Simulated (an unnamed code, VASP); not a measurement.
## BN (Qingsongite) in two plane-wave programs

One calculation is typed for both programs; each brings its own data sets and cutoff. How far apart do they land? The cell is a member of a volume series, scaled by 0.985 from a relaxed one, so a pressure remains.

Calculated with the unnamed code; plane waves, with VASP 6.6.1 beside it; single point at PBEsol, single point at PBE and single point at BLYP.

### 1. The starting structure

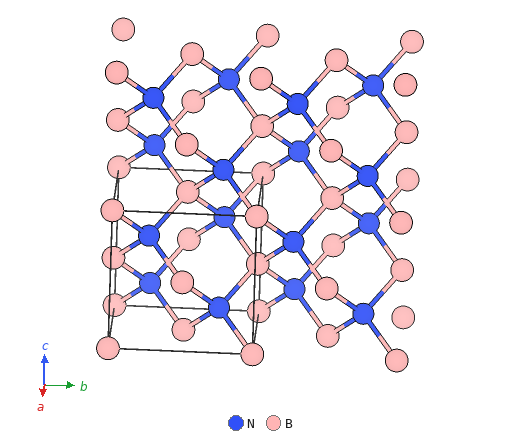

Start, viewed slightly off an axis; nitrogen blue, boron pink. 1×2×2 cells are drawn. This picture shows the conventional cell, with its axes. Bonds to atoms that aren't drawn are left out. Some periodic images of atoms are drawn too.

As a file:

```cif
data_structure
_symmetry_space_group_name_H-M 'P 1'
_symmetry_Int_Tables_number 1
_cell_length_a 2.5383
_cell_length_b 2.5383
_cell_length_c 2.5383
_cell_angle_alpha 60.000
_cell_angle_beta 60.000
_cell_angle_gamma 60.000
_cell_volume 11.56
loop_
_atom_site_label
_atom_site_type_symbol
_atom_site_fract_x
_atom_site_fract_y
_atom_site_fract_z
_atom_site_occupancy
N1 N 0.75000 0.75000 0.75000 1
B2 B 0.00000 0.00000 0.00000 1
```

### 2. VASP: single point, PBEsol

A single point gives forces, pressure and levels at one fixed geometry, so differences don't come from the geometry; what else differs is listed under the comparison.

Lines of VASP's logs that name or quote its potential files are left out.

The input asks for a relaxation, which ended at its first step since no free force or stress exceeded the threshold; so it serves as a single point.

The input, INCAR:

```
SYSTEM = BN
PREC = Accurate
ENCUT = 520
EDIFF = 1E-06
NELM = 100
ISMEAR = 0
SIGMA = 0.03
LREAL = .FALSE.
ALGO = Normal
GGA = PS
NBANDS = 10
LORBIT = 11
LWAVE = .FALSE.
LCHARG = .FALSE.
KPAR = 8
IBRION = 2
NSW = 30
ISIF = 4
EDIFFG = -0.01
```

The input, POSCAR:

```
BN
1.0
    0.0000000000      1.7948152457      1.7948152457
    1.7948152457      0.0000000000      1.7948152457
    1.7948152457      1.7948152457      0.0000000000
N B
1 1
Direct
    0.7500000000      0.7500000000      0.7500000000
    0.0000000000      0.0000000000      0.0000000000
```

The input, KPOINTS:

```
Automatic mesh
0
Gamma
10 10 10
0 0 0
```

Potentials, in the order of the species: N and B (PBE family, release 64).

Started as:

```bash
mpirun -np 8 vasp_std
```

Numbers of over 12 decimals in the logs are rounded to 6 here.

Log:

```text
[banner, memory and clock lines left out]
running    8 mpi-ranks, on    1 nodes
 distrk:  each k-point on    1 cores,    8 groups
 distr:  one band on    1 cores,    1 groups

 POSCAR found type information on POSCAR N B
 POSCAR found :  2 types and       2 ions
|                                                                             |
|           W    W    AA    RRRRR   N    N  II  N    N   GGGG   !!!           |
|           W    W   A  A   R    R  NN   N  II  NN   N  G    G  !!!           |
|           W    W  A    A  R    R  N N  N  II  N N  N  G       !!!           |
|           W WW W  AAAAAA  RRRRR   N  N N  II  N  N N  G  GGG   !            |
|           WW  WW  A    A  R   R   N   NN  II  N   NN  G    G                |
|           W    W  A    A  R    R  N    N  II  N    N   GGGG   !!!           |
|                                                                             |
|     For optimal performance we recommend to set                             |
|       NCORE = 2 up to number-of-cores-per-socket                            |
|     NCORE specifies how many cores store one orbital (NPAR=cpu/NCORE).      |
|     This setting can greatly improve the performance of VASP for DFT.       |
|     The default, NCORE=1 might be grossly inefficient on modern             |
|     multi-core architectures or massively parallel machines. Do your        |
|     Unfortunately you need to use the default for GW and RPA                |
|     calculations (for HF NCORE is supported but not extensively tested      |
|     yet).                                                                   |
|                                                                             |

|                                                                             |
|               ----> ADVICE to this user running VASP <----                  |
|                                                                             |
|     You enforced a specific xc type in the INCAR file but a different       |
|     [... a line on the potential file left out ...]
|     I HOPE YOU KNOW WHAT YOU ARE DOING!                                     |
|                                                                             |

 LDA part: xc-table for (Slater+PW92), standard interpolation
 POSCAR, INCAR and KPOINTS ok, starting setup
 FFT: planning ... GRIDC
 FFT: planning ... GRID_SOFT
 FFT: planning ... GRID
 WAVECAR not read
 entering main loop
       N       E                     dE             d eps       ncg     rms          rms(c)
DAV:   1     0.107442105430E+02    0.10744E+02   -0.50674E+03   972   0.797E+02
DAV:   2    -0.188167200837E+02   -0.29561E+02   -0.28856E+02  1160   0.174E+02
DAV:   3    -0.193216899549E+02   -0.50497E+00   -0.50426E+00  1110   0.205E+01
DAV:   4    -0.193223474139E+02   -0.65746E-03   -0.65743E-03  1030   0.799E-01
DAV:   5    -0.193223480446E+02   -0.63072E-06   -0.63077E-06  1066   0.250E-02    0.668E+00
DAV:   6    -0.184550782000E+02    0.86727E+00   -0.27408E+00   986   0.104E+01    0.334E+00
DAV:   7    -0.183643775649E+02    0.90701E-01   -0.10891E-01  1030   0.279E+00    0.190E+00
DAV:   8    -0.183433507172E+02    0.21027E-01   -0.36025E-02  1054   0.139E+00    0.191E-01
DAV:   9    -0.183433580418E+02   -0.73246E-05   -0.77344E-04  1016   0.257E-01    0.786E-02
DAV:  10    -0.183433743743E+02   -0.16333E-04   -0.60367E-05  1042   0.724E-02    0.130E-02
DAV:  11    -0.183433761059E+02   -0.17316E-05   -0.47524E-06  1072   0.171E-02    0.818E-03
DAV:  12    -0.183433760836E+02    0.22295E-07   -0.11817E-06   530   0.779E-03
   1 F= -.18343376E+02 E0= -.18343376E+02  d E =-.183434E+02
 curvature:   0.00 expect dE= 0.000E+00 dE for cont linesearch  0.000E+00
 trial: gam= 0.00000 g(F)=  0.270E-47 g(S)=  0.575E-33 ort = 0.000E+00 (trialstep = 0.100E+01)
 search vector abs. value=  0.100E-09
 reached required accuracy - stopping structural energy minimisation
```

Hardware: 8 MPI ranks of Intel Xeon 6975P-C (Granite Rapids), shared host.

OUTCAR, selected parts (step 2):

```text
ion  position               nearest neighbor table
   1  0.750  0.750  0.750-   2 1.55   2 1.55   2 1.55   2 1.55
   2  0.000  0.000  0.000-   1 1.55   1 1.55   1 1.55   1 1.55

  LATTYP: Found a face centered cubic cell.
 ALAT       =     3.5896304914

 Subroutine GETGRP returns: Found 24 space group operations
 (whereof 24 operations were pure point group operations)

The static configuration has the point symmetry T_d .

 Found     47 irreducible k-points:

   k-points           NKPTS =     47   k-points in BZ     NKDIM =     47   number of bands    NBANDS=     10

   dimension x,y,z NGX =    20 NGY =   20 NGZ =   20
   dimension x,y,z NGXF=    40 NGYF=   40 NGZF=   40

   ENCUT  =  520.0 eV  38.22 Ry    6.18 a.u.   4.72  4.72  4.72*2*pi/ulx,y,z

   NELECT =       8.0000    total number of electrons

 k-points in reciprocal lattice and weights: Automatic mesh
   0.00000000  0.00000000  0.00000000       0.001
   0.10000000  0.00000000  0.00000000       0.008
   0.20000000  0.00000000  0.00000000       0.008
   0.30000000  0.00000000  0.00000000       0.008
   0.40000000  0.00000000  0.00000000       0.008
   0.50000000  0.00000000  0.00000000       0.004
   0.10000000  0.10000000  0.00000000       0.006
   0.20000000  0.10000000  0.00000000       0.024
   0.30000000  0.10000000  0.00000000       0.024
[...]
-0.30000000  0.40000000  0.20000000       0.024
  -0.30000000  0.50000000  0.20000000       0.012

 average (electrostatic) potential at core
       1 -60.1504       2 -24.2036

 E-fermi :   7.8107

 k-point     1 :       0.0000    0.0000    0.0000
  band No.  band energies     occupation
      1     -12.8706      2.00000
      2       7.6253      2.00000
      3       7.6253      2.00000
      4       7.6253      2.00000
      5      16.4861      0.00000
      6      16.4861      0.00000
      7      16.4861      0.00000
      8      18.2358      0.00000
      9      32.5331      0.00000
    ...

 k-point     2 :       0.1000    0.0000    0.0000
  band No.  band energies     occupation
      1     -12.6220      2.00000
      2       6.3277      2.00000
      3       7.3632      2.00000
      4       7.3632      2.00000
      5      16.7907      0.00000
      6      16.8813      0.00000
      7      16.8813      0.00000
      8      19.0192      0.00000
      9      32.1339      0.00000
    ...

 k-point     3 :       0.2000    0.0000    0.0000
  band No.  band energies     occupation
      1     -11.8892      2.00000
      2       3.5542      2.00000
      3       6.7763      2.00000
      4       6.7763      2.00000
      5      17.2197      0.00000
      6      17.6923      0.00000
      7      17.6923      0.00000
      8      20.6469      0.00000
      9      31.3330      0.00000
    ...

  Total        0.4307418      0.4307418      0.4307418      0.0000000      0.0000000     -0.0000000
  in kB       59.6813147     59.6813147     59.6813147      0.0000000      0.0000000     -0.0000000
  external PRESSURE =      59.6813147 kB  Pullay stress =       0.0000000 kB

  energy-cutoff  :      520.00
  volume of cell :       11.56
      direct lattice vectors                 reciprocal lattice vectors
     0.000000000  1.794815246  1.794815246    -0.278580206  0.278580206  0.278580206
     1.794815246  0.000000000  1.794815246     0.278580206 -0.278580206  0.278580206
     1.794815246  1.794815246  0.000000000     0.278580206  0.278580206 -0.278580206

 POSITION                                       TOTAL-FORCE (eV/Angst)
 -----------------------------------------------------------------------------------
      2.69222      2.69222      2.69222        -0.000000     -0.000000      0.000000
      0.00000      0.00000      0.00000         0.000000      0.000000     -0.000000
 -----------------------------------------------------------------------------------
    total drift:                               -0.000000     -0.000000     -0.000000

  FREE ENERGIE OF THE ION-ELECTRON SYSTEM (eV)
  ---------------------------------------------------
  free  energy   TOTEN  =       -18.3433760836 eV

  energy  without entropy=      -18.3433760836  energy(sigma->0) =      -18.34337608

 reached required accuracy - stopping structural energy minimisation

 total charge
# of ion       s       p       d       tot
------------------------------------------
    1        1.209   2.774   0.000   3.983
    2        0.683   1.389   0.000   2.072
--------------------------------------------------
tot          1.892   4.163   0.000   6.055

[... 3 further parts left out ...]
```

### 3. The unnamed code: single point, PBEsol

The unnamed code runs on its default PAW (the set named soft_2) files.

The same cell, functional, mesh and smearing now go to the unnamed code, which takes its cutoff from its data sets.

The input, input.yaml:

```yaml
crystal:
  lattice:
    - [0.0, 1.79481525, 1.79481525]
    - [1.79481525, 0.0, 1.79481525]
    - [1.79481525, 1.79481525, 0.0]
  atoms:
    - { symbol: "N", position: [0.75, 0.75, 0.75] }
    - { symbol: B, position: [0.0, 0.0, 0.0] }
hamiltonian:
  xc: pbesol
  pseudopotentials: { kind: paw }
kpoints:
  mp_grid: { grid: [10, 10, 10] }
scf:
  occupations: { method: gaussian, width: 0.03 }
  n_extra_bands: 4
output:
  forces: true
  stress: true
  eigenvalues: true
```

Started as:

```bash
dft run input.yaml --threads 2 --pin off --max-ram 4608MiB --backend cpu --events-out ev --progress --plain --runs-dir out
```

Log:

```text
scf.n_extra_bands = 4 over 4 filled bands (N_el = 8.0): the run solves 8 bands
Engine: dft, aarch64-unknown-linux-gnu
Pseudopotentials: kind: paw
Pseudopotential: N, paw, valence charge 5, recommended cutoff 420 eV (normal), N.paw
Pseudopotential: B, paw, valence charge 3, recommended cutoff 420 eV (normal), B.paw
Functional definition: PBEsol
  exchange = pbesol_x
  correlation = pbesol_c
Crystal: 2 atoms, lattice volume = 11.563 Å³
Basis set: ecut = 420 eV, 229 PW (Γ), exchange–correlation on 36×36×36 points (8 copies of the dense FFT grid, shifted against one another)
Bands: 8, of which v1, the nominal top of the filled ones, is band 4 counted from 1 (3 counted from 0)
Symmetry: 24 space group operations
Space group: F-43m (ITA 216), of the structure as read, at distance tolerance 2.3e-5 Å
k-points: 47 of 1000 (time reversal used)
Non-local potential: N, projectors of the file, l = 0: 2, l = 1: 2, l = 2: 1
Non-local potential: B, projectors of the file, l = 0: 2, l = 1: 2, l = 2: 1
PAW form: soft (Blöchl's): semilocal exchange-correlation on the pseudo side does not see the compensation charge
PAW frozen core: N, regenerated for the run's functional, and the local potential with it (the file was generated under x = pbe(κ = 0.804, μ = 0.219515), c = pbe(β = 0.066725))
PAW frozen core: B, regenerated for the run's functional, and the local potential with it (the file was generated under x = pbe(κ = 0.804, μ = 0.219515), c = pbe(β = 0.066725))
PAW one-centre angular grid: N, 110 points (default); XC on 64 Gauss nodes
PAW one-centre angular grid: B, 110 points (default); XC on 64 Gauss nodes
Initial density: superposition of atomic densities (neutral atoms: chi_scale 0, normalization atom), corrected by the library's trained network
Initial wavefunctions: pseudopotential atomic-orbital guess
Functional: x = pbesol(κ = 0.804, μ = 0.123457), c = pbesol(β = 0.046)
SCF iter   1: F=—  HF=-533.836514 eV  |F-HF|=—  |Δ(HF+E_count)|=         —  Δρ=9.49e-3  dr2=7.84e-3  ethr=1.77e-3  ⟨swp⟩=4.5  Hψ=2398  notcnv=0
preconditioner: auto → none  [insulator: Δε(μ)=4.223 eV  Ē_g=20.222 eV  σ=0.030 eV  W_gap=1.00  n_scr=0 (ndim 8)  ℏωp=30.9 eV  f_vac=0.000  D(μ)=0.00/eV (n_scr^D=0)  ε∞_Penn≈3.3]
SCF iter   2: F=—  HF=-533.834098 eV  |F-HF|=—  |Δ(HF+E_count)|=   2.42e-3  Δρ=2.61e-3  dr2=5.91e-4  ethr=9.80e-5  ⟨swp⟩=2.4  Hψ=994  notcnv=0
SCF iter   3: F=—  HF=-533.833925 eV  |F-HF|=—  |Δ(HF+E_count)|=   1.73e-4  Δρ=8.63e-4  dr2=5.88e-5  ethr=7.39e-6  ⟨swp⟩=2.0  Hψ=544  notcnv=0
SCF iter   4: F=—  HF=-533.833912 eV  |F-HF|=—  |Δ(HF+E_count)|=   1.21e-5  Δρ=1.51e-4  dr2=1.33e-6  ethr=7.35e-7  ⟨swp⟩=2.0  Hψ=564  notcnv=0
iter 5 did not close the SCF: its close was put off for the readings that it lacked (scf_convergence_deferred on its scf_iter line)
SCF iter   5: F=-533.833913 eV  HF=-533.833913 eV  |F-HF|=3.12e-9  |Δ(HF+E_count)|=   2.65e-7  Δρ=8.89e-6  dr2=2.90e-9  ethr=1.66e-8  ⟨swp⟩=2.0  Hψ=558  notcnv=0
SCF iter   6: F=-533.833913 eV  HF=-533.833913 eV  |F-HF|=3.23e-11  |Δ(HF+E_count)|=   3.48e-9  Δρ=7.61e-7  dr2=1.31e-11  ethr=3.62e-11  ⟨swp⟩=1.3  Hψ=1241  notcnv=0
SCF 1 converged in 6 iterations: F = -533.833913 eV  dr2 = 1.31e-11
  greatest PAW one-centre occupation: 0.786 electrons in one spin orbital (limit 2), on the N atom at site 0 (counted from 0), in its partial waves of l = 0
SCF converged after 6 iterations
Free energy (F): -533.833913 eV
Harris-Foulkes:  -533.833913 eV  (|F-HF|=3.23e-11)
Internal energy: -533.833913 eV  (E = F + TS)
E sigma→0 (E₀):  -533.833913 eV
Fermi energy:    13.634742 eV
--- Per-component energies (eV) ---
  E_band       = 27.794455
  E_kinetic    = 186.232958
  E_local      = -172.318889  (includes V_loc(G=0)·N_el)
  E_nonlocal   = 56.890981
  E_hartree    = 47.892487
  E_xc         = -92.985815
  E_vxc        = -116.097577  (∫ρ·V_xc dr)
  E_paw        = -198.671032  (= ΣΔE_a)
  E_vpaw       = -22.698106  (= ΣTr[D̂ρ^β])
  E_aug_tail   = 0.000100  (compensation charges beyond the density's cutoff)
  E_ewald      = -360.917512
  E_core_change = 0.042810  (= ΣΔE_core)
  E_smearing   = -0.000000  (= −TS)
  E_closure    = 0.000000  (closes the sum)
  Σ components = -533.833913   (vs F -533.833913, Δ=0.00e0)
--- Forces (eV/Å), atoms counted from 1 ---
  atom   1  N      0.00000000     0.00000000     0.00000000
  atom   2  B     -0.00000000     0.00000000     0.00000000
  max |Σ_I F_I| component: 5.37e-16 eV/Å
--- Stress (GPa, compression-positive) ---
        5.279522      -0.000000       0.000000
        0.000000       5.279522       0.000000
       -0.000000       0.000000       5.279522
  P = ⅓ Tr σ = 5.2795 GPa (52.795 kbar)
--- Band table (eV; the first three rows and the last of 47) ---
  k-point 0: bands = ["-9.0173", "11.4803", "11.4803", "11.4803", "20.3475", "20.3475", "20.3475", "22.0602"]
  k-point 1: bands = ["-8.7687", "10.1819", "11.2165", "11.2165", "20.6458", "20.7415", "20.7415", "22.8496"]
  k-point 2: bands = ["-8.0358", "7.4087", "10.6296", "10.6296", "21.0672", "21.5509", "21.5509", "24.4845"]
  k-point 46: bands = ["-2.9348", "3.4221", "4.7001", "4.8860", "20.1806", "24.5656", "25.7922", "27.7109"]
```

The job ended after 0.82 s (2 threads of Arm Neoverse N1, shared host; peak memory 0.24 GiB).

The run ends at a pressure of 5.28 GPa.

### 4. Comparison

Known differences besides the PAW data sets themselves: the cutoff is 420 eV in the unnamed code and 520 eV in VASP; the unnamed code makes its cores anew for this functional, VASP keeps those of its PBE data sets; VASP leaves aspherical gradient terms in its spheres out (LASPH is not set), the unnamed code keeps them. Total energies have different zeros and are not compared.

Both answers:

| quantity | unnamed code | VASP | difference |
| --- | --- | --- | --- |
| pressure (GPa) | 5.28 | 5.97 | -0.69 |
| gap on the k mesh (eV) | 4.309 | 4.298 | +0.010 |

The unnamed code's pressure holds a Pulay correction of 1.08 GPa; VASP's holds none.

### 5. What moves the difference

An all-electron run, which needs no data sets, serves as referee.

| run | difference in gap on the k mesh (eV) |
| --- | --- |
| as above | 0.010 |
| unnamed code's all-electron LAPW method | 0.0088 |

The further unnamed-code run took 6.6 s on 2 threads of Arm Neoverse N1, shared host.

### 6. VASP: single point, PBE

A single point gives forces, pressure and levels at one fixed geometry, so differences don't come from the geometry; what else differs is listed under the comparison. The cell compared in this pair holds 12.09 Å³, against 11.56 Å³ for the pair before.

The input asks for a relaxation, which ended at its first step since no free force or stress exceeded the threshold; so it serves as a single point.

INCAR: that of step 2 with these lines changed.

```diff
@@ -9,3 +9,3 @@
 ALGO = Normal
-GGA = PS
+GGA = PE
 NBANDS = 10
```

The input, POSCAR:

```
BN
1.0
    0.0000000000      1.8217473032      1.8217473032
    1.8217473032      0.0000000000      1.8217473032
    1.8217473032      1.8217473032      0.0000000000
N B
1 1
Direct
    0.7500000000      0.7500000000      0.7500000000
    0.0000000000      0.0000000000      0.0000000000
```

KPOINTS is that of step 2.

Started as:

```bash
mpirun -np 8 vasp_std
```

Log:

```text
[banner, memory and clock lines left out]
running    8 mpi-ranks, on    1 nodes
[...]
[... a notice as in an earlier step ...]

 LDA part: xc-table for (Slater+PW92), standard interpolation
 POSCAR, INCAR and KPOINTS ok, starting setup
[...]
entering main loop
       N       E                     dE             d eps       ncg     rms          rms(c)
DAV:   1     0.958118603102E+01    0.95812E+01   -0.50139E+03   956   0.794E+02
DAV:   2    -0.178831044525E+02   -0.27464E+02   -0.26616E+02  1184   0.166E+02
DAV:   3    -0.183770203086E+02   -0.49392E+00   -0.49300E+00  1088   0.198E+01
DAV:   4    -0.183777045272E+02   -0.68422E-03   -0.68420E-03  1028   0.829E-01
[...]
DAV:  10    -0.174482501725E+02   -0.85148E-04   -0.12398E-04  1006   0.102E-01    0.145E-02
DAV:  11    -0.174482556515E+02   -0.54790E-05   -0.11049E-05  1072   0.282E-02    0.106E-02
DAV:  12    -0.174482556071E+02    0.44383E-07   -0.20150E-06   590   0.103E-02
   1 F= -.17448256E+02 E0= -.17448256E+02  d E =-.174483E+02
[...]
reached required accuracy - stopping structural energy minimisation
```

OUTCAR, selected parts (step 6):

```text
  Total       -0.4079743     -0.4079743     -0.4079743      0.0000000     -0.0000000      0.0000000
  in kB      -54.0566380    -54.0566380    -54.0566380      0.0000000     -0.0000000      0.0000000
  external PRESSURE =     -54.0566380 kB  Pullay stress =       0.0000000 kB

 POSITION                                       TOTAL-FORCE (eV/Angst)
 -----------------------------------------------------------------------------------
      2.73262      2.73262      2.73262        -0.000000      0.000000      0.000000
      0.00000      0.00000      0.00000         0.000000     -0.000000     -0.000000
 -----------------------------------------------------------------------------------
    total drift:                               -0.000000     -0.000000     -0.000000

  FREE ENERGIE OF THE ION-ELECTRON SYSTEM (eV)
  ---------------------------------------------------
  free  energy   TOTEN  =       -17.4482556071 eV

  energy  without entropy=      -17.4482556071  energy(sigma->0) =      -17.44825561

[... 2 parts as in an earlier step ...]

[... 2 further parts left out ...]
[key lines of the parts left out:]
E-fermi :   7.2427
```

(Continued in part 2 of 2.)

[Lines on the potential files, build, host, timing and source positions are cut from VASP's logs without a mark.]

[Logs are printed without paths, hosts, clocks, repeated set-up lines and the standing remarks that a program may print on its own settings, such as how far it seeks lower states.]

[Hosts, paths, dates, database ids (printed as entryN), source tags and the programs' standing remarks are cut or masked in the printed files.]
